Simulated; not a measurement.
## Geometry relaxation, with input and output: Pb (part 1 of 2)

The run: geometry relaxation of Pb (P6₃/mmc, 2 atoms in the cell). Method and program: DFT PBE, scalar-relativistic, plane waves, PAW, no spin polarisation.

The structure was made by swapping elements on the sites of another compound; it need not be a known phase. It belongs to a series of runs on one base structure; here: Ru -> Pb on all its sites, cell and atoms relaxed. Figures and captions count atoms from 1; the log counts them from 0 in places.

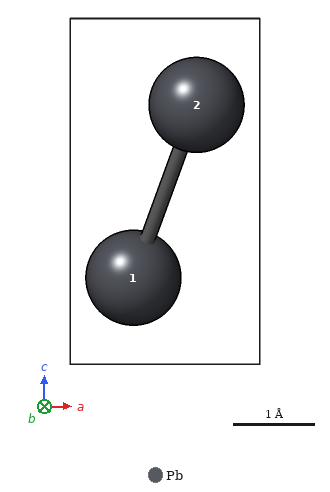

*The starting structure (ball-and-stick view of the cell of the calculation, along the b axis; atoms are numbered from 1 in the order of the input).*

**Results in brief**

```json
{"quantity": "outcome", "value": "converged"}
{"quantity": "space group (tolerance 0.01 Å)", "value": "P6₃/mmc (194)"}
{"quantity": "electrons treated", "value": "28"}
{"quantity": "free energy", "value": "−23812.8071 eV"}
{"quantity": "Fermi energy", "value": "10.347 eV"}
{"quantity": "gap on the k-point mesh", "value": "none (metallic)"}
{"quantity": "pressure", "value": "0.12 GPa"}
{"quantity": "final volume", "value": "63.36 Å³"}
{"quantity": "largest force (length of the vector) at the end", "value": "under 0.001 eV/Å"}
{"quantity": "final cell", "value": "a = 3.542 Å, b = 3.542 Å, c = 5.830 Å, α = 90.00°, β = 90.00°, γ = 120.00°"}
{"quantity": "hardware", "value": "1 thread of Intel Xeon (Granite Rapids), 32 GiB of memory available, shared host"}
{"quantity": "wall time", "value": "19 s"}
{"quantity": "peak memory", "value": "0.4 GiB"}
```

**Remarks**

Spin–orbit coupling is left out, which matters for Pb.

**Input**
```yaml
crystal:
  lattice:
    - [2.7199967399, 0.0, 0.0]
    - [-1.3599983699, 2.355586275, 0.0]
    - [0.0, 0.0, 4.2967707664]
  atoms:
    - { symbol: Pb, position: [0.3333333333, 0.6666666667, 0.25] }
    - { symbol: Pb, position: [0.6666666667, 0.3333333333, 0.75] }
basis:
  ecutwfc: 420
kpoints:
  mp_grid: { grid: [12, 12, 6] }
hamiltonian:
  xc: pbe
scf:
  occupations: { method: gaussian, width: 0.1 }
output:
  forces: true
  stress: true
  eigenvalues: true
relax:
  adjacent_minimum: "off"
  f_tol: 0.05
  max_steps: 60
  cell: { stress_tol: 0.5 }
```

Launched with:
```bash
dft run input.yaml --threads 1 --pin off --max-ram 2560MiB --backend cpu --events-out ev --progress --plain --runs-dir out
```

**Output**
```
Engine: dft, x86_64-unknown-linux-gnu
Pseudopotentials: kind: paw
Pseudopotential: Pb, paw, valence charge 14, recommended cutoff 420 eV (normal), Pb.paw
Functional definition: PBE
  parameter kappa = 0.804
  parameter beta = 0.06672455060314922
  exchange = pbe_x(kappa = kappa, mu = beta*pi^2/3)
  correlation = pbe_c(beta = beta)
Crystal: 2 atoms, lattice volume = 27.530 Å³
Basis set: ecut = 420 eV, 537 PW (Γ), exchange–correlation on 40×40×60 points (8 copies of the dense FFT grid, shifted against one another)
Bands: 18, of which v1, the nominal top of the filled ones, is band 14 counted from 1 (13 counted from 0)
Symmetry: 24 space group operations
Space group: P63/mmc (ITA 194), of the structure as read, at distance tolerance 3.0e-5 Å
k-points: 76 of 864
Non-local potential: Pb, projectors of the file, l = 0: 2, l = 1: 2, l = 2: 2, l = 3: 2
PAW form: soft (Blöchl's): semilocal exchange-correlation on the pseudo side does not see the compensation charge
PAW one-centre angular grid: Pb, 590 points (default); XC on 64 Gauss nodes
Initial density: superposition of atomic densities (neutral atoms: chi_scale 0, normalization atom), corrected by the library's trained network
Initial wavefunctions: pseudopotential atomic-orbital guess
Functional: x = pbe(κ = 0.804, μ = 0.2195149727645171), c = pbe(β = 0.06672455060314922)
SCF iter   1: F=—  HF=-23799.790638 eV  |F-HF|=—  |Δ(HF+E_count)|=         —  Δρ=8.45e-3  dr2=1.14e-2  ethr=1.77e-3  ⟨swp⟩=7.3  Hψ=8502  notcnv=0
preconditioner: auto → none  [metal: Δε(μ)=0.029 eV  Ē_g=21.485 eV  σ=0.100 eV  W_gap=0.16  n_scr=8 (ndim 8)  ℏωp=37.4 eV  f_vac=0.000  D(μ)=0.55/eV (n_scr^D=2)  sad-step TF]
SCF iter   2: F=—  HF=-23799.788492 eV  |F-HF|=—  |Δ(HF+E_count)|=   2.15e-3  Δρ=4.98e-3  dr2=4.07e-3  ethr=4.08e-5  ⟨swp⟩=2.5  Hψ=2974  notcnv=0  defer=3
SCF iter   3: F=—  HF=-23799.787582 eV  |F-HF|=—  |Δ(HF+E_count)|=   9.10e-4  Δρ=7.70e-4  dr2=9.38e-5  ethr=1.45e-5  ⟨swp⟩=2.1  Hψ=2403  notcnv=0  defer=3
SCF iter   4: F=—  HF=-23799.787662 eV  |F-HF|=—  |Δ(HF+E_count)|=   7.98e-5  Δρ=4.87e-4  dr2=4.97e-5  ethr=3.35e-7  ⟨swp⟩=3.7  Hψ=3414  notcnv=0  defer=3
SCF iter   5: F=—  HF=-23799.787643 eV  |F-HF|=—  |Δ(HF+E_count)|=   1.87e-5  Δρ=1.63e-4  dr2=5.59e-6  ethr=1.78e-7  ⟨swp⟩=2.8  Hψ=2536  notcnv=0  defer=3
SCF iter   6: F=—  HF=-23799.787641 eV  |F-HF|=—  |Δ(HF+E_count)|=   2.17e-6  Δρ=3.66e-5  dr2=2.76e-7  ethr=2.00e-8  ⟨swp⟩=2.6  Hψ=2530  notcnv=0  defer=3
SCF iter   7: F=-23799.787641 eV  HF=-23799.787641 eV  |F-HF|=3.19e-9  |Δ(HF+E_count)|=   6.21e-8  Δρ=4.31e-6  dr2=3.88e-9  ethr=3.57e-10  ⟨swp⟩=11.6  Hψ=10069  notcnv=0
SCF 1 converged in 7 iterations: F = -23799.787641 eV  dr2 = 3.88e-9
  greatest PAW one-centre occupation: 0.979 electrons in one spin orbital (limit 2), on the Pb atom at site 1 (counted from 0), in its partial waves of l = 2
relax step   1: F+E_penalty+E_count = -23799.78764087 eV  Δ(F+E_penalty+E_count) = +0.000e0 eV  max|allowed force component| = 6.291e-16 eV/Å  Δτ_max = 0.0000 Å  P = +263.913 GPa  Ω = 27.530 Å³  (7 SCF iters, dr2 threshold 1.00e-7 eV, accepted)
Crystal: 2 atoms, lattice volume = 31.502 Å³
Basis set: ecut = 420 eV, 615 PW (Γ), exchange–correlation on 40×40×60 points (8 copies of the dense FFT grid, shifted against one another)
Initial density: handed on by an earlier stage of this run
Initial wavefunctions: those handed on with the density
iter 1 solved again at ethr=3.04e-5 eV; its pass at ethr=3.10e-3 eV (dr2=8.51e-3 eV) is discarded
SCF iter   1: F=—  HF=-23804.892223 eV  |F-HF|=—  |Δ(HF+E_count)|=         —  Δρ=6.22e-3  dr2=9.01e-3  ethr=3.04e-5  ⟨swp⟩=2.2  Hψ=11283  notcnv=0
preconditioner: auto → none  [metal: Δε(μ)=0.033 eV  Ē_g=20.570 eV  σ=0.100 eV  W_gap=0.18  n_scr=8 (ndim 8)  ℏωp=35.0 eV  f_vac=0.000  D(μ)=0.37/eV (n_scr^D=2)]
SCF iter   2: F=—  HF=-23804.891153 eV  |F-HF|=—  |Δ(HF+E_count)|=   1.07e-3  Δρ=2.94e-3  dr2=1.04e-3  ethr=3.04e-5  ⟨swp⟩=2.7  Hψ=2515  notcnv=0
SCF iter   3: F=—  HF=-23804.891624 eV  |F-HF|=—  |Δ(HF+E_count)|=   4.71e-4  Δρ=7.68e-4  dr2=7.18e-5  ethr=3.70e-6  ⟨swp⟩=2.0  Hψ=1645  notcnv=0
SCF iter   4: F=—  HF=-23804.891695 eV  |F-HF|=—  |Δ(HF+E_count)|=   7.10e-5  Δρ=7.80e-5  dr2=1.12e-6  ethr=2.57e-7  ⟨swp⟩=2.6  Hψ=2502  notcnv=0
SCF iter   5: F=-23804.891695 eV  HF=-23804.891695 eV  |F-HF|=5.96e-9  |Δ(HF+E_count)|=   1.61e-7  Δρ=5.81e-6  dr2=7.97e-9  ethr=7.14e-10  ⟨swp⟩=9.0  Hψ=8516  notcnv=0
SCF 2 converged in 5 iterations: F = -23804.891695 eV  dr2 = 7.97e-9
  greatest PAW one-centre occupation: 0.978 electrons in one spin orbital (limit 2), on the Pb atom at site 1 (counted from 0), in its partial waves of l = 2
relax step   2: F+E_penalty+E_count = -23804.89169523 eV  Δ(F+E_penalty+E_count) = -5.104e0 eV  max|allowed force component| = 1.943e-16 eV/Å  Δτ_max = 0.0000 Å  P = +157.741 GPa  Ω = 31.502 Å³  energy of the carried Pulay correction = -2.127e-3 eV  (5 SCF iters, dr2 threshold 2.00e-7 eV, accepted)
Crystal: 2 atoms, lattice volume = 35.924 Å³
Basis set: ecut = 420 eV, 687 PW (Γ), exchange–correlation on 40×40×60 points (8 copies of the dense FFT grid, shifted against one another)
iter 1 solved again at ethr=2.53e-5 eV; its pass at ethr=3.10e-3 eV (dr2=7.10e-3 eV) is discarded
SCF iter   1: F=—  HF=-23808.251982 eV  |F-HF|=—  |Δ(HF+E_count)|=         —  Δρ=5.09e-3  dr2=7.41e-3  ethr=2.53e-5  ⟨swp⟩=1.9  Hψ=10483  notcnv=0
preconditioner: auto → none  [metal: Δε(μ)=0.026 eV  Ē_g=19.642 eV  σ=0.100 eV  W_gap=0.15  n_scr=8 (ndim 8)  ℏωp=32.8 eV  f_vac=0.000  D(μ)=0.58/eV (n_scr^D=2)]
SCF iter   2: F=—  HF=-23808.250995 eV  |F-HF|=—  |Δ(HF+E_count)|=   9.87e-4  Δρ=2.45e-3  dr2=8.37e-4  ethr=2.53e-5  ⟨swp⟩=2.7  Hψ=2516  notcnv=0
SCF iter   3: F=—  HF=-23808.251369 eV  |F-HF|=—  |Δ(HF+E_count)|=   3.74e-4  Δρ=7.12e-4  dr2=6.98e-5  ethr=2.99e-6  ⟨swp⟩=2.0  Hψ=1594  notcnv=0
SCF iter   4: F=—  HF=-23808.251439 eV  |F-HF|=—  |Δ(HF+E_count)|=   6.97e-5  Δρ=4.79e-5  dr2=5.41e-7  ethr=2.49e-7  ⟨swp⟩=2.1  Hψ=1752  notcnv=0
SCF iter   5: F=-23808.251439 eV  HF=-23808.251439 eV  |F-HF|=1.31e-10  |Δ(HF+E_count)|=   9.25e-8  Δρ=2.07e-6  dr2=6.47e-10  ethr=7.14e-10  ⟨swp⟩=7.7  Hψ=7285  notcnv=0
SCF 3 converged in 5 iterations: F = -23808.251439 eV  dr2 = 6.47e-10
relax step   3: F+E_penalty+E_count = -23808.25143892 eV  Δ(F+E_penalty+E_count) = -3.360e0 eV  max|allowed force component| = 1.573e-16 eV/Å  Δτ_max = 0.0000 Å  P = +91.995 GPa  Ω = 35.924 Å³  energy of the carried Pulay correction = -4.025e-3 eV  (5 SCF iters, dr2 threshold 2.00e-7 eV, accepted)
Crystal: 2 atoms, lattice volume = 40.750 Å³
Basis set: ecut = 420 eV, 785 PW (Γ), exchange–correlation on 40×40×60 points (8 copies of the dense FFT grid, shifted against one another)
iter 1 solved again at ethr=1.99e-5 eV; its pass at ethr=3.10e-3 eV (dr2=5.57e-3 eV) is discarded
SCF iter   1: F=—  HF=-23810.357140 eV  |F-HF|=—  |Δ(HF+E_count)|=         —  Δρ=4.51e-3  dr2=5.76e-3  ethr=1.99e-5  ⟨swp⟩=1.9  Hψ=9874  notcnv=0
preconditioner: auto → Kerker (q_TF=auto, 2.563 Å⁻¹)  [metal: Δε(μ)=0.020 eV  Ē_g=18.831 eV  σ=0.100 eV  W_gap=0.11  n_scr=10 (ndim 8)  ℏωp=30.8 eV  f_vac=0.000  D(μ)=1.38/eV (n_scr^D=8)]
SCF iter   2: F=—  HF=-23810.357014 eV  |F-HF|=—  |Δ(HF+E_count)|=   1.26e-4  Δρ=2.87e-3  dr2=2.20e-3  ethr=1.99e-5  ⟨swp⟩=1.0  Hψ=1370  notcnv=0
SCF iter   3: F=—  HF=-23810.356963 eV  |F-HF|=—  |Δ(HF+E_count)|=   5.14e-5  Δρ=3.48e-4  dr2=2.07e-5  ethr=7.85e-6  ⟨swp⟩=2.1  Hψ=2420  notcnv=0
SCF iter   4: F=—  HF=-23810.357005 eV  |F-HF|=—  |Δ(HF+E_count)|=   4.22e-5  Δρ=4.87e-5  dr2=4.65e-7  ethr=7.38e-8  ⟨swp⟩=2.1  Hψ=2026  notcnv=0
SCF iter   5: F=-23810.357005 eV  HF=-23810.357005 eV  |F-HF|=7.07e-9  |Δ(HF+E_count)|=   6.01e-7  Δρ=1.05e-5  dr2=2.46e-8  ethr=7.14e-10  ⟨swp⟩=7.4  Hψ=6979  notcnv=0
SCF 4 converged in 5 iterations: F = -23810.357005 eV  dr2 = 2.46e-8
relax step   4: F+E_penalty+E_count = -23810.35700528 eV  Δ(F+E_penalty+E_count) = -2.106e0 eV  max|allowed force component| = 1.758e-16 eV/Å  Δτ_max = 0.0000 Å  P = +51.469 GPa  Ω = 40.750 Å³  energy of the carried Pulay correction = -5.697e-3 eV  (5 SCF iters, dr2 threshold 2.00e-7 eV, accepted)
Crystal: 2 atoms, lattice volume = 45.820 Å³
Basis set: ecut = 420 eV, 905 PW (Γ), exchange–correlation on 40×40×60 points (8 copies of the dense FFT grid, shifted against one another)
iter 1 solved again at ethr=1.09e-5 eV; its pass at ethr=3.10e-3 eV (dr2=3.04e-3 eV) is discarded
SCF iter   1: F=—  HF=-23811.541328 eV  |F-HF|=—  |Δ(HF+E_count)|=         —  Δρ=4.04e-3  dr2=3.67e-3  ethr=1.09e-5  ⟨swp⟩=2.7  Hψ=9868  notcnv=0
preconditioner: auto → Kerker (q_TF=auto, 2.513 Å⁻¹)  [metal: Δε(μ)=0.046 eV  Ē_g=18.153 eV  σ=0.100 eV  W_gap=0.26  n_scr=10 (ndim 8)  ℏωp=29.0 eV  f_vac=0.000  D(μ)=1.07/eV (n_scr^D=2)]
SCF iter   2: F=—  HF=-23811.541400 eV  |F-HF|=—  |Δ(HF+E_count)|=   7.21e-5  Δρ=2.50e-3  dr2=1.46e-3  ethr=1.09e-5  ⟨swp⟩=1.1  Hψ=1375  notcnv=0
SCF iter   3: F=—  HF=-23811.541348 eV  |F-HF|=—  |Δ(HF+E_count)|=   5.21e-5  Δρ=1.89e-4  dr2=7.15e-6  ethr=5.22e-6  ⟨swp⟩=2.8  Hψ=2447  notcnv=0
SCF iter   4: F=—  HF=-23811.541389 eV  |F-HF|=—  |Δ(HF+E_count)|=   4.14e-5  Δρ=3.56e-5  dr2=2.70e-7  ethr=2.56e-8  ⟨swp⟩=2.2  Hψ=1884  notcnv=0
SCF iter   5: F=-23811.541390 eV  HF=-23811.541390 eV  |F-HF|=1.24e-8  |Δ(HF+E_count)|=   2.78e-7  Δρ=6.84e-6  dr2=9.00e-9  ethr=7.14e-10  ⟨swp⟩=6.4  Hψ=6400  notcnv=0
SCF 5 converged in 5 iterations: F = -23811.541390 eV  dr2 = 9.00e-9
  greatest PAW one-centre occupation: 0.980 electrons in one spin orbital (limit 2), on the Pb atom at site 1 (counted from 0), in its partial waves of l = 2
relax step   5: F+E_penalty+E_count = -23811.54138955 eV  Δ(F+E_penalty+E_count) = -1.184e0 eV  max|allowed force component| = 2.359e-16 eV/Å  Δτ_max = 0.0000 Å  P = +24.989 GPa  Ω = 45.820 Å³  energy of the carried Pulay correction = -7.129e-3 eV  (5 SCF iters, dr2 threshold 2.00e-7 eV, accepted)
Crystal: 2 atoms, lattice volume = 51.125 Å³
Basis set: ecut = 420 eV, 989 PW (Γ), exchange–correlation on 40×40×60 points (8 copies of the dense FFT grid, shifted against one another)
iter 1 solved again at ethr=1.10e-5 eV; its pass at ethr=3.10e-3 eV (dr2=3.08e-3 eV) is discarded
SCF iter   1: F=—  HF=-23812.022622 eV  |F-HF|=—  |Δ(HF+E_count)|=         —  Δρ=4.50e-3  dr2=3.21e-3  ethr=1.10e-5  ⟨swp⟩=2.7  Hψ=9482  notcnv=0
preconditioner: auto → Kerker (q_TF=auto, 2.468 Å⁻¹)  [metal: Δε(μ)=0.047 eV  Ē_g=17.606 eV  σ=0.100 eV  W_gap=0.26  n_scr=10 (ndim 8)  ℏωp=27.5 eV  f_vac=0.000  D(μ)=1.27/eV (n_scr^D=2)]
SCF iter   2: F=—  HF=-23812.022718 eV  |F-HF|=—  |Δ(HF+E_count)|=   9.56e-5  Δρ=2.57e-3  dr2=1.18e-3  ethr=1.10e-5  ⟨swp⟩=1.1  Hψ=1373  notcnv=0
SCF iter   3: F=—  HF=-23812.022700 eV  |F-HF|=—  |Δ(HF+E_count)|=   1.79e-5  Δρ=2.71e-4  dr2=2.87e-5  ethr=4.22e-6  ⟨swp⟩=1.9  Hψ=1527  notcnv=0
SCF iter   4: F=—  HF=-23812.022569 eV  |F-HF|=—  |Δ(HF+E_count)|=   1.31e-4  Δρ=4.92e-5  dr2=8.68e-7  ethr=1.03e-7  ⟨swp⟩=2.4  Hψ=2037  notcnv=0
SCF iter   5: F=-23812.022570 eV  HF=-23812.022570 eV  |F-HF|=5.41e-9  |Δ(HF+E_count)|=   6.88e-7  Δρ=9.42e-6  dr2=3.85e-8  ethr=7.14e-10  ⟨swp⟩=7.0  Hψ=6605  notcnv=0
SCF 6 converged in 5 iterations: F = -23812.022570 eV  dr2 = 3.85e-8
  greatest PAW one-centre occupation: 0.984 electrons in one spin orbital (limit 2), on the Pb atom at site 1 (counted from 0), in its partial waves of l = 2
relax step   6: F+E_penalty+E_count = -23812.02256978 eV  Δ(F+E_penalty+E_count) = -4.812e-1 eV  max|allowed force component| = 4.163e-17 eV/Å  Δτ_max = 0.0000 Å  P = +4.871 GPa  Ω = 51.125 Å³  energy of the carried Pulay correction = -8.368e-3 eV  (5 SCF iters, dr2 threshold 2.00e-7 eV, accepted)
Crystal: 2 atoms, lattice volume = 52.599 Å³
Basis set: ecut = 420 eV, 1039 PW (Γ), exchange–correlation on 40×40×60 points (8 copies of the dense FFT grid, shifted against one another)
iter 1 solved again at ethr=1.08e-6 eV; its pass at ethr=3.10e-3 eV (dr2=3.02e-4 eV) is discarded
SCF iter   1: F=—  HF=-23812.044596 eV  |F-HF|=—  |Δ(HF+E_count)|=         —  Δρ=1.47e-3  dr2=3.33e-4  ethr=1.08e-6  ⟨swp⟩=3.2  Hψ=9209  notcnv=0
preconditioner: auto → Kerker (q_TF=auto, 2.456 Å⁻¹)  [metal: Δε(μ)=0.043 eV  Ē_g=17.472 eV  σ=0.100 eV  W_gap=0.24  n_scr=22 (ndim 8)  ℏωp=27.1 eV  f_vac=0.000  D(μ)=1.25/eV (n_scr^D=2)]
SCF iter   2: F=—  HF=-23812.044587 eV  |F-HF|=—  |Δ(HF+E_count)|=   8.24e-6  Δρ=8.08e-4  dr2=1.05e-4  ethr=1.08e-6  ⟨swp⟩=1.0  Hψ=1369  notcnv=0
SCF iter   3: F=—  HF=-23812.044389 eV  |F-HF|=—  |Δ(HF+E_count)|=   1.99e-4  Δρ=9.30e-5  dr2=3.12e-6  ethr=3.75e-7  ⟨swp⟩=2.6  Hψ=1699  notcnv=0
SCF iter   4: F=-23812.044388 eV  HF=-23812.044388 eV  |F-HF|=1.65e-8  |Δ(HF+E_count)|=   4.44e-7  Δρ=1.26e-5  dr2=7.00e-8  ethr=7.14e-10  ⟨swp⟩=4.8  Hψ=6598  notcnv=0
SCF 7 converged in 4 iterations: F = -23812.044388 eV  dr2 = 7.00e-8
  greatest PAW one-centre occupation: 0.985 electrons in one spin orbital (limit 2), on the Pb atom at site 1 (counted from 0), in its partial waves of l = 2
relax step   7: F+E_penalty+E_count = -23812.04438845 eV  Δ(F+E_penalty+E_count) = -2.182e-2 eV  max|allowed force component| = 1.110e-16 eV/Å  Δτ_max = 0.0000 Å  P = -0.038 GPa  Ω = 52.599 Å³  energy of the carried Pulay correction = -8.676e-3 eV  (4 SCF iters, dr2 threshold 2.00e-7 eV, accepted)
Basis set: ecut = 420 eV, 1039 PW (Γ), exchange–correlation on 48×48×80 points (8 copies of the dense FFT grid, shifted against one another)
Initial wavefunctions: pseudopotential atomic-orbital guess (no wavefunctions were taken with the density)
iter 1 solved again at ethr=6.01e-5 eV; its pass at ethr=3.10e-3 eV (dr2=1.68e-2 eV) is discarded
SCF iter   1: F=—  HF=-23812.467682 eV  |F-HF|=—  |Δ(HF+E_count)|=         —  Δρ=8.67e-3  dr2=1.54e-2  ethr=6.01e-5  ⟨swp⟩=1.3  Hψ=8600  notcnv=0
preconditioner: auto → Kerker (q_TF=auto, 2.456 Å⁻¹)  [metal: Δε(μ)=0.044 eV  Ē_g=17.463 eV  σ=0.100 eV  W_gap=0.24  n_scr=22 (ndim 8)  ℏωp=27.1 eV  f_vac=0.000  D(μ)=1.25/eV (n_scr^D=2)]
SCF iter   2: F=—  HF=-23812.463750 eV  |F-HF|=—  |Δ(HF+E_count)|=   3.93e-3  Δρ=4.12e-3  dr2=2.99e-3  ethr=5.52e-5  ⟨swp⟩=2.1  Hψ=2354  notcnv=0
SCF iter   3: F=—  HF=-23812.463276 eV  |F-HF|=—  |Δ(HF+E_count)|=   4.74e-4  Δρ=5.31e-4  dr2=4.78e-5  ethr=1.07e-5  ⟨swp⟩=2.0  Hψ=2280  notcnv=0
SCF iter   4: F=—  HF=-23812.463330 eV  |F-HF|=—  |Δ(HF+E_count)|=   5.44e-5  Δρ=6.69e-5  dr2=1.71e-6  ethr=1.71e-7  ⟨swp⟩=2.0  Hψ=1672  notcnv=0
SCF iter   5: F=—  HF=-23812.463328 eV  |F-HF|=—  |Δ(HF+E_count)|=   2.37e-6  Δρ=1.41e-5  dr2=4.81e-8  ethr=6.09e-9  ⟨swp⟩=2.0  Hψ=2426  notcnv=0
SCF iter   6: F=—  HF=-23812.463328 eV  |F-HF|=—  |Δ(HF+E_count)|=   3.92e-8  Δρ=3.90e-6  dr2=6.46e-9  ethr=1.72e-10  ⟨swp⟩=2.0  Hψ=1669  notcnv=0
SCF iter   7: F=-23812.463328 eV  HF=-23812.463328 eV  |F-HF|=6.55e-11  |Δ(HF+E_count)|=  5.38e-10  Δρ=9.31e-7  dr2=5.19e-10  ethr=7.14e-12  ⟨swp⟩=5.4  Hψ=6034  notcnv=0
SCF 8 converged in 7 iterations: F = -23812.463328 eV  dr2 = 5.19e-10
relax step   8: F+E_penalty+E_count = -23812.46332800 eV  Δ(F+E_penalty+E_count) = -4.189e-1 eV  max|allowed force component| = 3.701e-17 eV/Å  Δτ_max = 0.0000 Å  P = +11.898 GPa  Ω = 52.599 Å³  stress off target by 1.32e1 GPa  SCF on the basis re-selected at this cell (its energy is not comparable with the rows above)  (7 SCF iters)
basis re-selected at this cell: Δ(F+E_penalty+E_count) = -4.189e-1 eV, ΔP = +11.935 GPa vs the last step (what re-selecting the basis moved, of the pressure what is left beyond the Pulay correction that the steps carried, after the strain that the cell walked since its last selection, with what the two solves' SCF thresholds leave and, on support functions, any second-order correction that the steps lacked; it is no measure of the basis error at this ecutwfc). The dense FFT grid was sized anew with the basis: this SCF ran on 24×24×40 points, the steps before it on 20×20×30, so part of this shift can come from that change (see relax.cell in the input reference). This SCF's stress stands 1.32e1 GPa from its target on what of the cell is left free (relax.cell.stress_tol is 5.00e-1 GPa) and its largest allowed force component is 3.70e-17 eV/Å (relax.f_tol is 5.00e-2 eV/Å): not within both, so this SCF does not close the relaxation
Crystal: 2 atoms, lattice volume = 56.355 Å³
Basis set: ecut = 420 eV, 1099 PW (Γ), exchange–correlation on 48×48×80 points (8 copies of the dense FFT grid, shifted against one another)
iter 1 solved again at ethr=1.12e-6 eV; its pass at ethr=3.10e-3 eV (dr2=3.13e-4 eV) is discarded
```
